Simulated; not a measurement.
# BiBr (P-1): band gap by G0W0 on LDA

How far does one-shot GW move the LDA gap of BiBr (P-1)?

Main program and level: unnamed code; LDA, then G0W0 on it, plane waves, PAW.

## 1. The starting structure

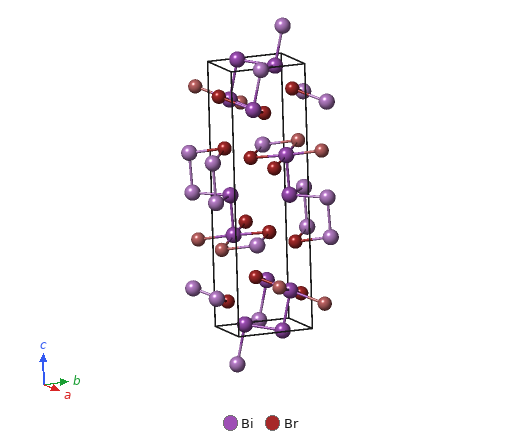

Start, viewed slightly off an axis; bismuth purple, bromine red. Some periodic images of atoms are drawn too.

The cell and positions are those that the Materials Project relaxed with its own functionals (PBE, PBE+U or r2SCAN), kept fixed. Spin-orbit coupling is left out unless a step names it. The default PAW set here is soft_2. Its files were made with PBE.

## 2. Bands along the symmetry lines

Levels along a band path and on the mesh show where this functional puts the band edges.

This step: DFT, LDA, plane waves, PAW.

input.yaml

```yaml
crystal:
  lattice:
    - [4.2504327707, 0.0, 0.0]
    - [-2.1208584987, 7.0090074324, 0.0]
    - [-2.1125146489, -0.6960063058, 19.7704046446]
  atoms:
    - { symbol: Bi, position: [0.17554725, 0.34800729, 0.00344024] }
    - { symbol: Bi, position: [0.82445275, 0.65199271, 0.99655976] }
    - { symbol: Bi, position: [0.67197691, 0.84734533, 0.49683472] }
    - { symbol: Bi, position: [0.05701877, 0.26624768, 0.85048388] }
    - { symbol: Bi, position: [0.94298123, 0.73375232, 0.14951612] }
    - { symbol: Bi, position: [0.32802309, 0.15265467, 0.50316528] }
    - { symbol: Bi, position: [0.72333676, 0.80208322, 0.65026118] }
    - { symbol: Bi, position: [0.27666324, 0.19791678, 0.34973882] }
    - { symbol: Br, position: [0.32600415, 0.46646631, 0.18428223] }
    - { symbol: Br, position: [0.07144875, 0.52433708, 0.6225725] }
    - { symbol: Br, position: [0.55952343, 0.00147823, 0.11579212] }
    - { symbol: Br, position: [0.44047657, 0.99852177, 0.88420788] }
    - { symbol: Br, position: [0.92855125, 0.47566292, 0.3774275] }
    - { symbol: Br, position: [0.37755265, 0.07719005, 0.68432542] }
    - { symbol: Br, position: [0.62244735, 0.92280995, 0.31567458] }
    - { symbol: Br, position: [0.67399585, 0.53353369, 0.81571777] }
kpoints:
  mp_grid: { grid: [6, 4, 2] }
  band_path:
    path:
      - [[0.0, 0.0, 0.0], [0.0, 0.0, 0.5]]
      - [[0.0, -0.5, 0.0], [0.0, 0.0, 0.0], [0.5, 0.0, -0.5]]
      - [[0.5, -0.5, 0.0], [0.0, 0.0, 0.0], [0.5, -0.5, -0.5]]
      - [[0.5, 0.0, 0.0], [0.0, 0.0, 0.0], [0.0, -0.5, 0.5]]
    npoints: 10
hamiltonian:
  xc: lda
scf:
  occupations: { method: fermi_dirac, width: 0.02 }
  n_extra_bands: 9
output:
  eigenvalues: true
```

The run is started by

```
$ dft run input.yaml --threads 16 --pin off --max-ram 82944MiB --backend cuda --events-out ev --progress --plain --runs-dir out --devices 1 --max-vram 78GiB
```

Numbers of over 12 decimals in the logs are rounded to 6 here.

Log:

```text
scf.n_extra_bands = 9 over 88 filled bands (N_el = 176.0): the run solves 97 bands
GPUs: using 1 of 1 available (devices: 1).
Engine: dft, aarch64-unknown-linux-gnu
Pseudopotentials: kind: paw
Pseudopotential: Bi, paw, valence charge 15, recommended cutoff 420 eV (normal), Bi.paw
Pseudopotential: Br, paw, valence charge 7, recommended cutoff 420 eV (normal), Br.paw
Functional definition: SPW92
  exchange = slater_x
  correlation = pw_c
concurrent solve slots: 14 of 16 are kept, ahead of what memory takes: no pass of the eigensolver takes more rounds on 14
device memory: the entry about to start is reckoned to put 18.9 GiB on a device that reports 173.7 GiB free (of which the cap on the GPU budget leaves the run 78.0 GiB)
GPU FFT provider: cuFFT
GPU libraries: cuBLAS 13.8.1, cuFFT 12.4.0, cuSOLVER 12.3.2
GPU matrix products: emulated (plane waves: as basis.precision tells), large ones in fixed point in workspaces of 1.00 GiB
Crystal: 16 atoms, lattice volume = 588.986 Å³
Basis set: ecut = 420 eV, 11511 PW (Γ)
Bands: 97, of which v1, the nominal top of the filled ones, is band 88 counted from 1 (87 counted from 0)
Symmetry: 2 space group operations
Space group: P-1 (ITA 2), of the structure as read, at distance tolerance 8.4e-5 Å
k-points: 28 of 48
Non-local potential: Bi, projectors of the file, l = 0: 2, l = 1: 2, l = 2: 2, l = 3: 2
Non-local potential: Br, projectors of the file, l = 0: 2, l = 1: 2, l = 2: 2
PAW form: soft (Blöchl's): semilocal exchange-correlation on the pseudo side does not see the compensation charge
PAW frozen core: Bi, regenerated for the run's functional, and the local potential with it (the file was generated under x = pbe(κ = 0.804, μ = 0.219515), c = pbe(β = 0.066725))
PAW frozen core: Br, regenerated for the run's functional, and the local potential with it (the file was generated under x = pbe(κ = 0.804, μ = 0.219515), c = pbe(β = 0.066725))
PAW one-centre angular grid: Bi, 590 points (default); XC on 64 Gauss nodes
PAW one-centre angular grid: Br, 110 points (default); XC on 64 Gauss nodes
Initial density: superposition of atomic densities (neutral atoms: chi_scale 0, normalization atom), corrected by the library's trained network
Initial wavefunctions: pseudopotential atomic-orbital guess
GPU buffer pool allocated for 202500 grid points (all kernels)
GPU transforms: local potential and band sums: pruned to the plane-wave sphere, on 30×50×135
Functional: x = slater, c = lda
SCF iter   1: F=—  HF=-118244.088674 eV  |F-HF|=—  |Δ(HF+E_count)|=         —  Δρ=3.58e-3  dr2=5.94e-2  ethr=1.77e-3  ⟨swp⟩=6.5  Hψ=11549  notcnv=0
preconditioner: auto → Resta (q_TF=auto, 2.231 Å⁻¹)  ε∞=4.6  [insulator: Δε(μ)=0.578 eV  Ē_g=7.918 eV  σ=0.020 eV  W_gap=1.00  n_scr=120 (ndim 8)  ℏωp=15.0 eV  f_vac=0.060  D(μ)=0.00/eV (n_scr^D=0)  ε∞_Penn≈4.6]
SCF iter   2: F=—  HF=-118244.079597 eV  |F-HF|=—  |Δ(HF+E_count)|=   9.08e-3  Δρ=1.78e-3  dr2=1.31e-2  ethr=3.38e-5  ⟨swp⟩=2.7  Hψ=5223  notcnv=0  defer=91
SCF iter   3: F=—  HF=-118244.077044 eV  |F-HF|=—  |Δ(HF+E_count)|=   2.55e-3  Δρ=3.79e-4  dr2=1.03e-3  ethr=7.42e-6  ⟨swp⟩=2.0  Hψ=3698  notcnv=0  defer=91
SCF iter   4: F=—  HF=-118244.077028 eV  |F-HF|=—  |Δ(HF+E_count)|=   1.56e-5  Δρ=8.78e-5  dr2=9.96e-5  ethr=5.86e-7  ⟨swp⟩=2.0  Hψ=3617  notcnv=0  defer=91
SCF iter   5: F=—  HF=-118244.077281 eV  |F-HF|=—  |Δ(HF+E_count)|=   2.53e-4  Δρ=3.22e-5  dr2=1.29e-5  ethr=5.66e-8  ⟨swp⟩=2.0  Hψ=3818  notcnv=0  defer=91
SCF iter   6: F=—  HF=-118244.077283 eV  |F-HF|=—  |Δ(HF+E_count)|=   1.60e-6  Δρ=9.52e-6  dr2=1.46e-6  ethr=7.33e-9  ⟨swp⟩=2.0  Hψ=4243  notcnv=0  defer=91
SCF iter   7: F=—  HF=-118244.077283 eV  |F-HF|=—  |Δ(HF+E_count)|=   1.85e-8  Δρ=3.14e-6  dr2=1.21e-7  ethr=8.31e-10  ⟨swp⟩=2.0  Hψ=3594  notcnv=0  defer=91
SCF iter   8: F=-118244.077283 eV  HF=-118244.077283 eV  |F-HF|=2.87e-9  |Δ(HF+E_count)|=   1.57e-8  Δρ=8.72e-7  dr2=1.01e-8  ethr=5.68e-11  ⟨swp⟩=8.1  Hψ=8980  notcnv=0
SCF 1 converged in 8 iterations: F = -118244.077283 eV  dr2 = 1.01e-8
  greatest PAW one-centre occupation: 0.990 electrons in one spin orbital (limit 2), on the Bi atom at site 7 (counted from 0), in its partial waves of l = 2
concurrent solve slots: 15 of 16 are kept, ahead of what memory takes: no pass of the eigensolver takes more rounds on 15
device memory: the entry about to start is reckoned to put 15.4 GiB on a device that reports 173.7 GiB free (of which the cap on the GPU budget leaves the run 78.0 GiB)
NSCF: frozen V_eff on 74 k-points
SCF converged after 8 iterations
Free energy (F): -118244.077283 eV
Harris-Foulkes:  -118244.077283 eV  (|F-HF|=2.87e-9)
Internal energy: -118244.077283 eV  (E = F + TS)
E sigma→0 (E₀):  -118244.077283 eV
Entropy (-TS):   -0.000000 eV (-0.000 meV/atom)
Fermi energy:    5.338301 eV
--- Per-component energies (eV) ---
  E_band       = -1461.146358
  E_kinetic    = 3482.777486
  E_local      = -17736.452766  (includes V_loc(G=0)·N_el)
  E_nonlocal   = 5087.212718
  E_hartree    = 6051.223952
  E_xc         = -3287.053527
  E_vxc        = -1987.151781  (∫ρ·V_xc dr)
  E_paw        = -100107.793659  (= ΣΔE_a)
  E_vpaw       = -2409.974668  (= ΣTr[D̂ρ^β])
  E_aug_tail   = -0.004219  (compensation charges beyond the density's cutoff)
  E_ewald      = -11735.600280
  E_core_change = 1.613012  (= ΣΔE_core)
  E_smearing   = -0.000000  (= −TS)
  E_closure    = -0.000000  (closes the sum)
  Σ components = -118244.077283   (vs F -118244.077283, Δ=0.00e0)
--- Band table (eV; the first three rows and the last of 28) ---
  k-point 0: bands = [... 84 lower, 4.7805, 4.8543, 4.8592, 4.8767, 6.0632, 6.2771, 6.5742, 6.6824, ... 5 higher]
  k-point 1: bands = [... 84 lower, 4.8024, 4.8309, 4.8589, 4.8766, 6.1734, 6.1943, 6.5340, 6.6458, ... 5 higher]
  k-point 2: bands = [... 84 lower, 4.7402, 4.7625, 4.8789, 4.9081, 5.9359, 6.1236, 6.2404, 6.2890, ... 5 higher]
  k-point 27: bands = [... 84 lower, 3.9306, 3.9507, 4.1582, 4.1732, 6.8965, 6.9768, 7.1901, 7.3122, ... 5 higher]
```

Run time: 2.1 s. Hardware: 1 × NVIDIA GB200 (shared by 2 runs) with 16 threads of Arm Neoverse V2, shared host; peak memory 1.1 GiB.

This step gave:

```yaml
filled_bands: 88
gap: 0.5511 eV
valence_top_at: V
conduction_bottom_at: V
least_direct_gap: 0.5511 eV
```

Over mesh and path the gap is 0.551 eV, direct, at k = (0.000, -0.500, 0.500).

The electronic bands at the labelled points (eV, zero at the top of the highest nominally filled band):

```csv
point,band 85,band 86,band 87,band 88,band 89,band 90,band 91,band 92
Γ,-0.28,-0.21,-0.20,-0.19,1.00,1.21,1.51,1.62
X,-0.26,-0.23,-0.20,-0.19,1.11,1.13,1.47,1.58
jump to Y,-0.16,-0.12,-0.05,-0.03,0.61,0.61,0.86,0.88
Γ,-0.28,-0.21,-0.20,-0.19,1.00,1.21,1.51,1.62
Z,-1.12,-1.07,-1.03,-0.84,1.79,2.03,2.09,2.20
jump to R,-1.12,-1.07,-1.02,-0.85,1.78,2.03,2.10,2.21
Γ,-0.28,-0.21,-0.20,-0.19,1.00,1.21,1.51,1.62
T,-1.13,-1.11,-0.91,-0.89,1.83,1.91,2.13,2.25
jump to U,-1.14,-1.12,-0.90,-0.89,1.84,1.92,2.12,2.25
Γ,-0.28,-0.21,-0.20,-0.19,1.00,1.21,1.51,1.62
V,-0.16,-0.12,-0.06,0.00,0.55,0.58,0.95,0.97
```

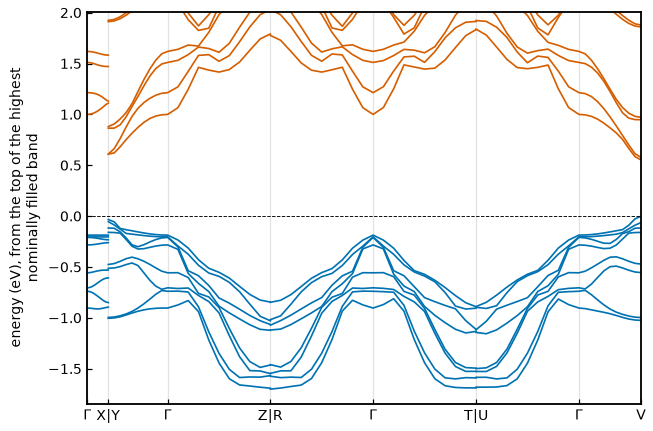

Electronic bands along the path; lines of filled and empty bands in two colours.

[end of part 1 of 2]

[Paths, hosts, dates, memory and timing lines, banners, echoed tables and standing remarks are left out of the program output.]

[Logs are printed without paths, hosts, clocks, repeated set-up lines and the standing remarks that a program may print on its own settings, such as how far it seeks lower states.]

[Runs of the session that timed out or met a known fault of the program may be left out.]

[Cells called generated may have been cut or substituted from an entry of the Crystallography Open Database or the Materials Project.]

[Hosts, paths, dates, database ids (printed as entryN), source tags and the programs' standing remarks are cut or masked in the printed files.]

[Where an RPA ε∞ is given, it is that of the G0W0 mesh and is not shown converged in it. Names of k-points follow the symmetry that the program found, which can be lower than the space group named. Band edges on a path are those of the sampled points; other points can move an edge, and change direct to indirect where valleys lie close.]

[Hybrid gaps are those of their k-mesh and are not shown converged in it.]
